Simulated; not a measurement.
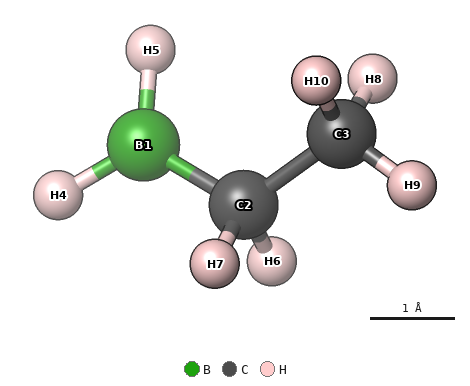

*The input geometry (ball-and-stick view, seen at a tilt; atoms are numbered from 1 in the order of the input).*

Bond lengths as drawn: B–C 1.55 Å, B–H 1.20 Å, C–C 1.52 Å and C–H 1.09 to 1.11 Å.

## Single-point calculation, with input and output: C2H7B

C2H7B, computed with RKS wB97M-V/def2-TZVPP.

The geometry comes from this level: PBE0-D4/def2-TZVP.

### Output
```
Functional definition: wB97M-V
  name "wB97M-V"
  cite "Mardirossian & Head-Gordon, J. Chem. Phys. 144, 214110 (2016) doi:10.1063/1.4952647"
  cite "Becke, J. Chem. Phys. 107, 8554 (1997) doi:10.1063/1.475007"
  cite "Vydrov & Van Voorhis, J. Chem. Phys. 133, 244103 (2010) doi:10.1063/1.3521275"
  # Of w^i u^j: cxij and so on, Table III.
  parameter omega = 0.3/bohr
  parameter cx = 0.15
  parameter cx01 = 1.007
  parameter cx10 = 0.259
  parameter css00 = 0.443
  parameter css04 = -1.437
  parameter css10 = -4.535
  parameter css20 = -3.390
  parameter css43 = 4.278
  parameter cos00 = 1.000
  parameter cos10 = 1.358
  parameter cos20 = 2.924
  parameter cos21 = -8.812
  parameter cos60 = -1.390
  parameter cos61 = 9.142
  parameter b = 6.0
  parameter c = 0.01
  gx(w, u) = 1 - cx + cx01*u + cx10*w
  gss(w, u) = css00 + css04*u^4 + css10*w + css20*w^2 + css43*w^4*u^3
  gos(w, u) = cos00 + cos10*w + (cos20 + cos21*u)*w^2 + (cos60 + cos61*u)*w^6
  exchange = spin_sum(e_x_unif_sr(omega)*gx(b97_w, b97_u_x)) + cx*exact_x_sr(omega) + exact_x_lr(omega)
  correlation = spin_sum(e_c_pw_mod_same_spin*gss(b97_w, b97_u_same))
      + integral(e_c_pw_mod_opposite_spin*gos(b97_w_opposite, b97_u_opposite)) + vv10(b, c)
942 factors; their error is unknown
271 factors; integrals over basis functions are off by at most 1.4e-5 eV
mean field evaluation 1: about -2858.9790 eV, gradient 4.2e1 eV
mean field evaluation 2: about -2860.6901 eV, gradient 3.1e1 eV
mean field evaluation 4: about -2862.9633 eV, gradient 5.3e-1 eV
mean field evaluation 8: about -2862.9515 eV, gradient 5.4e-1 eV
mean field evaluation 16: about -2862.9519 eV, gradient 5.9e-5 eV
mean field -2862.95192008 eV, -105.2115424845 hartree, gradient 5.9e-5 eV, S^2 0.000000; 0 other end points of the search recorded, 0 dependent functions left out
reference -2862.95197066 eV, -105.2115443432 hartree; 12, 12 occupied and 179, 179 virtual orbitals, 942 factors
Total energy: -2862.95197066 eV, -105.2115443432 hartree
```

This output came from the following input.

### Input
```yaml
crystal:
  periodic: [false, false, false]
  atoms:
    - {symbol: B, position_ang: [-0.564325, 1.090138, 0.626741]}
    - {symbol: C, position_ang: [0.187040, -0.162130, 1.141351]}
    - {symbol: C, position_ang: [-0.173043, -1.519051, 0.552165]}
    - {symbol: H, position_ang: [-0.168437, 2.185794, 0.910084]}
    - {symbol: H, position_ang: [-1.580600, 0.996506, -0.004751]}
    - {symbol: H, position_ang: [-0.070064, -0.136379, 2.219371]}
    - {symbol: H, position_ang: [1.271204, 0.003403, 1.148746]}
    - {symbol: H, position_ang: [-1.250625, -1.693807, 0.597576]}
    - {symbol: H, position_ang: [0.321484, -2.341082, 1.075585]}
    - {symbol: H, position_ang: [0.118548, -1.578790, -0.499290]}
basis:
  gaussian: {orbitals: def2-TZVPP}
hamiltonian: {xc: {name: wB97M-V}}
```

Run as:
```bash
dft run in.yaml --threads 8 --pin off --events-out ev --progress --plain --max-ram 19148MiB
```

### Key numbers

```tsv
quantity	value
outcome	converged
total energy	−2862.9520 eV
SCF solution under orbital rotations	stable
hardware	8 threads of Intel Xeon, 31 GiB of memory available, shared host
wall time	2.4 s (CPU time 11 s)
peak memory	0.6 GiB
```
